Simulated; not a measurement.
# Phonon-limited resistivity of Ir (Fm-3m), part 2 of 3

Question: is the lattice of Ir (Fm-3m) stable, and if so, what are its coupling constant and resistivity?

DFT PBE, scalar-relativistic, plane waves, PAW; PAW set soft_1.

So far. Step 2 (Rough relaxation): The largest force is now zero by symmetry and the largest stress component 0.12 GPa. Step 3 (Relaxing cell and atoms): The largest force is now zero by symmetry and the largest stress component 0.016 GPa, small enough for phonons. The relaxed cell has a = 3.871 Å (conventional setting).

### 4. Resistivity: q 3×3×3, k 9×9×9, scattering 16×16×16

Phonons, couplings and the Boltzmann equation in one run.

input.yaml

```yaml
crystal:
  lattice:
    - [0.0, 1.9355672213, 1.9355672213]
    - [1.9355672213, 0.0, 1.9355672213]
    - [1.9355672213, 1.9355672213, 0.0]
  atoms:
    - { symbol: Ir, position: [0.0, 0.0, 0.0] }
kpoints:
  mp_grid: { grid: [9, 9, 9] }
hamiltonian:
  xc: pbe
  pseudopotentials: { kind: paw, paw: { folder: soft_1 } }
scf:
  occupations: { method: methfessel_paxton, width: 0.2 }
output:
  eigenvalues: true
phonons:
  method: dfpt
  qmesh: [3, 3, 3]
  temperatures: { t_max: 1000, t_step: 50 }
  qpath:
    path:
      - [[0.0, 0.0, 0.0], [0.5, 0.0, 0.5], [0.625, 0.25, 0.625]]
      - [[0.375, 0.375, 0.75], [0.0, 0.0, 0.0], [0.5, 0.5, 0.5], [0.5, 0.25, 0.75], [0.5, 0.0, 0.5]]
    npoints: 6
  electrical_resistivity:
    mesh: [16, 16, 16]
    temperatures: [20.0, 50.0, 80.0, 100.0, 150.0, 200.0, 273.0, 300.0, 400.0, 500.0, 600.0, 800.0]
  superconductivity: { mesh: [16, 16, 16] }
```

The run is started by

```sh
$ dft run input.yaml --threads 16 --pin off --max-ram 92160MiB --backend cuda --events-out ev --progress --plain --runs-dir out --max-vram 78GiB
```

Numbers of over 12 decimals in the logs are rounded to 6 here.

Log:

```text
[...]
Crystal: 1 atoms, lattice volume = 14.503 Å³
Basis set: ecut = 420 eV, 283 PW (Γ), exchange–correlation on 40×40×40 points (8 copies of the dense FFT grid, shifted against one another)
Bands: 13, of which v1, the nominal top of the filled ones, is band 9 counted from 1 (8 counted from 0)
Symmetry: 48 space group operations
k-points: 35 of 729
[...]
SCF iter   1: F=—  HF=-11936.932210 eV  |F-HF|=—  |Δ(HF+E_count)|=         —  Δρ=4.62e-2  dr2=2.48e-1  ethr=3.10e-3  ⟨swp⟩=5.0  Hψ=2243  notcnv=0
[...]
SCF iter   2: F=—  HF=-11936.855165 eV  |F-HF|=—  |Δ(HF+E_count)|=   7.70e-2  S|Δr|=    0.00e0  Δρ=1.44e-2  dr2=7.12e-3  ethr=1.46e-3  ⟨swp⟩=2.6  Hψ=1006  notcnv=0
[...]
SCF iter   7: F=-11936.853861 eV  HF=-11936.853861 eV  |F-HF|=3.64e-12  |Δ(HF+E_count)|=  3.38e-10  S|Δr|=    0.00e0  Δρ=2.46e-7  dr2=2.66e-12  ethr=1.00e-12  ⟨swp⟩=3.9  Hψ=2055  notcnv=0
SCF 1 converged in 7 iterations: F = -11936.853861 eV  dr2 = 2.66e-12
[...]
NSCF: frozen V_eff on 35 k-points, pencils in batches of 32, up to order 52
[...]
NSCF: frozen V_eff on 35 k-points
[...]
DFPT response loops at q = (0, 0, 0) (fractional): preconditioner auto → Kerker (q_TF=auto, 2.801 Å⁻¹) (partly filled bands, converged f_vac=0.000); β = 1.00, the filter's whole step (`scf.mixing.beta` (0.50) is not read by the response loops under this deck's `scf.mixing.preconditioner`; to damp them name `kerker` or `kerker_dos`, under which they read `scf.mixing.beta`, and type it under 1.00, their step now; both keys bind the ground state too); Anderson in place of MSR1; while a model of the screening serves, it and β = 1 on shorter waves in the place of filter and β
[...]
SCF iter   1: F=—  HF=-11936.932210 eV  |F-HF|=—  |Δ(HF+E_count)|=         —  Δρ=4.62e-2  dr2=2.48e-1  ethr=3.10e-3  ⟨swp⟩=5.0  Hψ=2243  notcnv=0
[...]
SCF iter   6: F=—  HF=-11936.853861 eV  |F-HF|=—  |Δ(HF+E_count)|=   6.60e-9  S|Δr|=    0.00e0  Δρ=4.24e-6  dr2=8.70e-10  ethr=2.07e-10  ⟨swp⟩=2.0  Hψ=758  notcnv=0
[...]
SCF 2 converged in 7 iterations: F = -11936.853861 eV  dr2 = 2.67e-12
[...]
SCF converged after 7 iterations
[...]
Hall coefficient in a weak field at 50 K (a third of the trace): 2.695e-11 m³/C (as a tensor it moves by 16.8 % between the two finest meshes); by each state's relaxation time: 2.226e-11 m³/C; by a constant relaxation time: 4.016e-11 m³/C
  mean free path at 80 K (of a tensor a third of its trace): 62.5 nm by what each carries, 52.1 by the Fermi surface alone
[...]
the resistivity times a path that all electrons share, by the Fermi surface of the deck's mesh alone (a third of the trace): 3.762e-16 Ω·m²
  not converged in the mesh (λ; λ_tr; the resistivity at 20 K by 6.30 %; the resistivity at 50 K by 3.56 %; the resistivity at 80 K by 3.99 %; the resistivity at 100 K by 4.02 %; the resistivity at 150 K by 3.98 %; the resistivity at 200 K by 3.91 %; the resistivity at 273 K by 3.79 %; the resistivity at 300 K by 3.73 %; the resistivity at 400 K by 3.50 %; the resistivity at 500 K by 3.23 %; the resistivity at 600 K  [...]
  vibrations of 27 cells: unjudged by the run; compare a larger repeat
  the changes of the potential over all sites missed a rigid shift's by 0.00 % (the site terms' by 0.00 %)
  at the force constants' own smearing the fine mesh and the k-points of their solves give squared frequencies that differ by 17.7 % of the larger at the most, at (0, 0.3333, -0.3333)
--- Superconductivity: potentials and phonons of a 3×3×3 supercell ---
           mesh         λ    ħω_log (meV)  μ* declared at (meV)
       16×16×16    0.4179          17.456               17.874
          8×8×8    0.4417          17.467               17.875
          4×4×4    0.2389          17.764               18.439
  λ by the species' shares of the modes' patterns: Ir 0.4179
  with the Fermi level up to 22.8 meV (the hardest mode) off, states and modes as they are: density of states 0.4726 to 0.4830 /eV of one spin and cell, λ 0.4149 to 0.4180
  transition temperature on the deck's mesh (K), isotropic and anisotropic, restricted to the Fermi surface (FSR) and over the full bandwidth (FBW), and the last with the density of states resolved in a narrower window:
        μ*   McMillan   Allen–Dynes      iso. FSR      iso. FBW    aniso. FSR    aniso. FBW  narrow window
      0.08      1.615         1.641         1.575         1.574         1.678         1.677          1.677
      0.10      1.082         1.098         1.028         1.028         1.118         1.117          1.117
      0.12      0.672         0.681         0.623         0.623         0.696         0.696          0.696
      0.13      0.511         0.517         0.468         0.468         0.533         0.533          0.533
      0.14      0.378         0.382         0.342         0.342         0.398         0.398          0.398
      0.16      0.186         0.188         0.165         0.165         0.204         0.204          0.204
      0.20      0.024         0.024    none_found    none_found    none_found    none_found     none_found
  none_found: no transition down to 0.1 K
  isotope coefficients −∂ln Tc/∂ln M under μ* = 0.13, the force constants as they are, of the isotropic transitions restricted to the Fermi surface and over the full bandwidth: Ir 0.248 and 0.247
  gaps at the Fermi level over the full bandwidth under μ* = 0.1, 0.279 K: 0.062 to 0.296 meV
[...]
not converged in the mesh (λ, the transition temperature): between neighbouring meshes, the two finest first, λ moves by 5.69 % and 45.92 % and the anisotropic transition temperature over the full bandwidth at μ* = 0.13 by 50.48 % and (not known); converged means that the two finest part by at most 2.00 % and 5.00 %
  vibrations of 27 cells: unjudged by the run; compare a larger repeat
[...]
```

Run time: 18 s. Hardware: 1 × NVIDIA GB200 with 16 threads of Arm Neoverse V2, shared host; peak memory 1.9 GiB.

In the SCF lines HF is the Harris–Foulkes energy and dr2 the Hartree energy of the density residual, in eV; the loop may stop once dr2 is under the threshold and the program's other checks hold. Hψ counts applications of the Hamiltonian.

This step gave:

```
zero-point energy                                                              : 0.02551 eV/cell
share of imaginary modes in the plain interpolation between solved wavevectors : 0
highest frequency, solved or plainly interpolated                              : 207.7 cm⁻¹
Debye temperature (second moment)                                              : 262 K
resistivity at 300 K                                                           : 4.999 μΩ cm
coupling constant λ                                                            : 0.4179
density of states at the Fermi level                                           : 0.4796 states/eV a spin and cell
log mean phonon energy ħω_log                                                  : 17.46 meV
transport coupling constant λ_tr                                               : 0.4709, 0.4709, 0.4709 (xx, yy, zz)
Drude plasma energy                                                            : 10.29, 10.29, 10.29 eV (xx, yy, zz)
resistivity times mean free path                                               : 3.762, 3.762, 3.762 × 10⁻¹⁶ Ω m² (xx, yy, zz)
second-moment phonon energy ħω₂                                                : 17.87 meV
coupling λ by branch                                                           : 0.151, 0.138, 0.129 (branches by rank of frequency)
```

The Eliashberg function α²F has structure finer than the step of the table below, so its rows give means over 2 meV, whole bins alone (the curve runs from 0.089 to 22.8 meV). Peaks (meV: height): α²F 16.3: 0.573, 18.1: 0.835, 21.5: 0.606; α²F tr 16.1: 0.654, 18.1: 0.995, 21.5: 0.653.

The Eliashberg function α²F by phonon energy; means over each step:

| phonon energy (meV) | α²F | α²F tr |
| --- | --- | --- |
| 2 | 7.3e-6 | 0 |
| 4 | 2.3e-4 | 5.6e-5 |
| 6 | 8.9e-4 | 3.2e-4 |
| 8 | 0.00203 | 9.8e-4 |
| 10 | 0.00623 | 0.00516 |
| 12 | 0.0349 | 0.0375 |
| 14 | 0.134 | 0.142 |
| 16 | 0.460 | 0.524 |
| 18 | 0.563 | 0.669 |
| 20 | 0.347 | 0.390 |

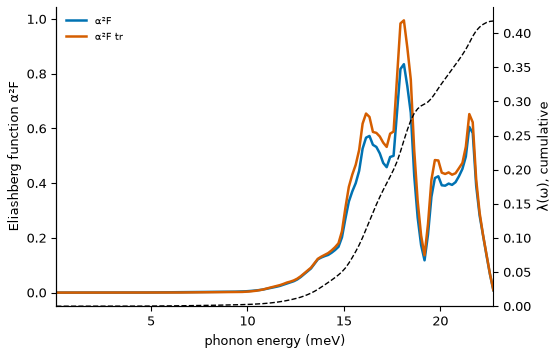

Eliashberg function α²F, plotted against phonon energy. The dashed line is the running λ.

By its own test the run is not converged in the mesh. λ = 0.418 and 5.00 μΩ cm at 300 K.

### 5. Electron–phonon run: q 4×4×4, k 12×12×12, scattering 20×20×20

The next rung changes the q mesh, which sets the reach of the force constants and couplings; the k mesh of the density and its response; the scattering mesh, which samples the Fermi surface.

input.yaml, the sections that differ from step 4:

```yaml
kpoints:
  mp_grid: { grid: [12, 12, 12] }
phonons:
  method: dfpt
  qmesh: [4, 4, 4]
  temperatures: { t_max: 1000, t_step: 50 }
  qpath:
    path:
      - [[0.0, 0.0, 0.0], [0.5, 0.0, 0.5], [0.625, 0.25, 0.625]]
      - [[0.375, 0.375, 0.75], [0.0, 0.0, 0.0], [0.5, 0.5, 0.5], [0.5, 0.25, 0.75], [0.5, 0.0, 0.5]]
    npoints: 6
  electrical_resistivity:
    mesh: [20, 20, 20]
    temperatures: [20.0, 50.0, 80.0, 100.0, 150.0, 200.0, 273.0, 300.0, 400.0, 500.0, 600.0, 800.0]
  superconductivity: { mesh: [20, 20, 20] }
# crystal, hamiltonian, scf, output: as in step 4
```

Log:

```text
[...]
Crystal: 1 atoms, lattice volume = 14.503 Å³
Basis set: ecut = 420 eV, 283 PW (Γ), exchange–correlation on 40×40×40 points (8 copies of the dense FFT grid, shifted against one another)
Bands: 13, of which v1, the nominal top of the filled ones, is band 9 counted from 1 (8 counted from 0)
Symmetry: 48 space group operations
k-points: 72 of 1728
[...]
0.13      0.493         0.499         0.450         0.450         0.520         0.520          0.520
      0.14      0.363         0.367         0.328         0.328         0.389         0.389          0.389
      0.16      0.177         0.179         0.157         0.157         0.199         0.199          0.199
      0.20      0.022         0.022    none_found    none_found    none_found    none_found     none_found
  none_found: no transition down to 0.1 K
[...]
vibrations of 64 cells: unjudged by the run; compare a larger repeat
[...]
[key lines of the parts left out:]
SCF converged after 7 iterations
```

Wall time 31 s (1 × NVIDIA GB200 with 16 threads); peak memory 2.2 GiB.

Numbers from this step:

| Property | Result |
| --- | --- |
| zero-point energy | 0.02688 eV/cell |
| highest frequency, solved or plainly interpolated | 194.7 cm⁻¹ |
| Debye temperature (second moment) | 275 K |
| resistivity at 300 K | 5.232 μΩ cm |
| coupling constant λ | 0.416 |
| density of states at the Fermi level | 0.4696 states/eV a spin and cell |
| log mean phonon energy ħω_log | 17.37 meV |
| transport coupling constant λ_tr | 0.4718, 0.4718, 0.4718 (xx, yy, zz) |
| Drude plasma energy | 10.05, 10.05, 10.05 eV (xx, yy, zz) |
| resistivity times mean free path | 3.893, 3.893, 3.893 × 10⁻¹⁶ Ω m² (xx, yy, zz) |
| second-moment phonon energy ħω₂ | 17.90 meV |
| coupling λ by branch | 0.153, 0.137, 0.126 (branches by rank of frequency) |

The Eliashberg function α²F has structure finer than the step of the table below, so its rows give means over 2 meV, whole bins alone (the curve runs from 0.092 to 23.5 meV). Peaks (meV: height): α²F 17.6: 0.656, 21.9: 0.615; α²F tr 17.6: 0.758, 21.9: 0.677.

Eliashberg function α²F against phonon energy; means over each step:

| phonon energy (meV) | α²F | α²F tr |
| --- | --- | --- |
| 2 | 3.4e-5 | 0 |
| 4 | 3.9e-4 | 1.0e-4 |
| 6 | 0.00118 | 4.9e-4 |
| 8 | 0.00280 | 0.00173 |
| 10 | 0.0120 | 0.0118 |
| 12 | 0.0448 | 0.0476 |
| 14 | 0.160 | 0.175 |
| 16 | 0.435 | 0.514 |
| 18 | 0.518 | 0.597 |
| 20 | 0.256 | 0.300 |
| 22 | 0.392 | 0.425 |

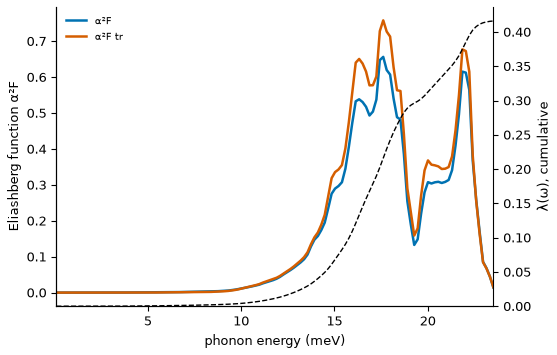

Eliashberg function α²F, plotted against phonon energy. The dashed line is the running λ.

By its own test the run is not converged in the mesh. λ = 0.416 and 5.23 μΩ cm at 300 K, against 0.418 and 5.00 in the run with q 3×3×3, k 9×9×9, scattering 16×16×16 (-0.5 % and +4.7 %). By the run's own test λ moves by 8 % between its two finest scattering meshes.

### 6. Coupling and resistivity: q 6×6×6, k 18×18×18, scattering 24×24×24

The next rung changes the q mesh, which sets the reach of the force constants and couplings; the k mesh of the density and its response; the scattering mesh, which samples the Fermi surface.

input.yaml, the sections that differ from step 5:

```yaml
kpoints:
  mp_grid: { grid: [18, 18, 18] }
phonons:
  method: dfpt
  qmesh: [6, 6, 6]
  temperatures: { t_max: 1000, t_step: 50 }
  qpath:
    path:
      - [[0.0, 0.0, 0.0], [0.5, 0.0, 0.5], [0.625, 0.25, 0.625]]
      - [[0.375, 0.375, 0.75], [0.0, 0.0, 0.0], [0.5, 0.5, 0.5], [0.5, 0.25, 0.75], [0.5, 0.0, 0.5]]
    npoints: 6
  electrical_resistivity:
    mesh: [24, 24, 24]
    temperatures: [20.0, 50.0, 80.0, 100.0, 150.0, 200.0, 273.0, 300.0, 400.0, 500.0, 600.0, 800.0]
  superconductivity: { mesh: [24, 24, 24] }
# crystal, hamiltonian, scf, output: as in step 5
```

Log:

```text
[...]
Crystal: 1 atoms, lattice volume = 14.503 Å³
Basis set: ecut = 420 eV, 283 PW (Γ), exchange–correlation on 40×40×40 points (8 copies of the dense FFT grid, shifted against one another)
Bands: 13, of which v1, the nominal top of the filled ones, is band 9 counted from 1 (8 counted from 0)
Symmetry: 48 space group operations
k-points: 195 of 5832
[...]
0.13      0.436         0.441         0.398         0.398         0.455         0.455          0.455
      0.14      0.317         0.321         0.286         0.286         0.335         0.335          0.335
      0.16      0.149         0.151         0.133         0.133         0.166         0.166          0.166
      0.20      0.016         0.016    none_found    none_found    none_found    none_found     none_found
  none_found: no transition down to 0.1 K
[...]
vibrations of 216 cells: unjudged by the run; compare a larger repeat
[...]
[key lines of the parts left out:]
SCF converged after 7 iterations
```

It took 72 s on 1 × NVIDIA GB200 with 16 threads; peak memory 4 GiB.

This step gave:

```
zero-point energy                                 : 0.02605 eV/cell
highest frequency, solved or plainly interpolated : 191.4 cm⁻¹
Debye temperature (second moment)                 : 265 K
resistivity at 300 K                              : 4.935 μΩ cm
coupling constant λ                               : 0.4092
density of states at the Fermi level              : 0.4637 states/eV a spin and cell
log mean phonon energy ħω_log                     : 17.33 meV
transport coupling constant λ_tr                  : 0.4593, 0.4593, 0.4593 (xx, yy, zz)
Drude plasma energy                               : 10.27, 10.27, 10.27 eV (xx, yy, zz)
resistivity times mean free path                  : 3.827, 3.827, 3.827 × 10⁻¹⁶ Ω m² (xx, yy, zz)
second-moment phonon energy ħω₂                   : 17.84 meV
coupling λ by branch                              : 0.152, 0.136, 0.121 (branches by rank of frequency)
```

By its own test the run is not converged in the mesh. λ = 0.409 and 4.93 μΩ cm at 300 K, against 0.416 and 5.23 in the run with q 4×4×4, k 12×12×12, scattering 20×20×20 (-1.6 % and -5.7 %). The run's own test puts 14 % between its two finest meshes on the component of the resistivity at 300 K that moves most, more than that change.

### 7. Coupling and resistivity: q 6×6×6, k 24×24×24, scattering 32×32×32

The next rung changes the k mesh of the density and its response; the scattering mesh, which samples the Fermi surface.

Edit input.yaml of step 6 so:

```diff
@@ -8,3 +8,3 @@
 kpoints:
-  mp_grid: { grid: [18, 18, 18] }
+  mp_grid: { grid: [24, 24, 24] }
 hamiltonian:
@@ -26,4 +26,4 @@
   electrical_resistivity:
-    mesh: [24, 24, 24]
+    mesh: [32, 32, 32]
     temperatures: [20.0, 50.0, 80.0, 100.0, 150.0, 200.0, 273.0, 300.0, 400.0, 500.0, 600.0, 800.0]
-  superconductivity: { mesh: [24, 24, 24] }
+  superconductivity: { mesh: [32, 32, 32] }
```

Log:

```text
[...]
Crystal: 1 atoms, lattice volume = 14.503 Å³
Basis set: ecut = 420 eV, 283 PW (Γ), exchange–correlation on 40×40×40 points (8 copies of the dense FFT grid, shifted against one another)
Bands: 13, of which v1, the nominal top of the filled ones, is band 9 counted from 1 (8 counted from 0)
Symmetry: 48 space group operations
k-points: 413 of 13824
[...]
0.20      0.020         0.020    none_found    none_found    none_found    none_found     none_found
  none_found: no transition down to 0.1 K
[...]
not converged in the mesh (the transition temperature): between neighbouring meshes, the two finest first, λ moves by 1.60 % and 6.84 % and the anisotropic transition temperature over the full bandwidth at μ* = 0.13 by 13.71 % and 57.77 %; converged means that the two finest part by at most 2.00 % and 5.00 %
  vibrations of 216 cells: unjudged by the run; compare a larger repeat
[...]
[key lines of the parts left out:]
SCF converged after 7 iterations
```

Elapsed: 2.4 min, on 1 × NVIDIA GB200 with 16 threads; peak memory 8.7 GiB.

Numbers from this step:

```
zero-point energy                                 : 0.02600 eV/cell
highest frequency, solved or plainly interpolated : 190.9 cm⁻¹
resistivity at 300 K                              : 4.959 μΩ cm
coupling constant λ                               : 0.4144
density of states at the Fermi level              : 0.4676 states/eV a spin and cell
transport coupling constant λ_tr                  : 0.4658, 0.4658, 0.4658 (xx, yy, zz)
Drude plasma energy                               : 10.3, 10.3, 10.3 eV (xx, yy, zz)
resistivity times mean free path                  : 3.797, 3.797, 3.797 × 10⁻¹⁶ Ω m² (xx, yy, zz)
coupling λ by branch                              : 0.155, 0.137, 0.123 (branches by rank of frequency)
```

By its own test the run is not converged in the mesh. λ = 0.414 and 4.96 μΩ cm at 300 K, against 0.409 and 4.93 in the run with q 6×6×6, k 18×18×18, scattering 24×24×24 (+1.3 % and +0.5 %).

(Part 2 of 3 ends here.)

[Logs are printed without paths, hosts, clocks, repeated set-up lines and the standing remarks that a program may print on its own settings, such as how far it seeks lower states.]

[Hosts, paths, dates, database ids (printed as entryN), source tags and the programs' standing remarks are cut or masked in the printed files.]
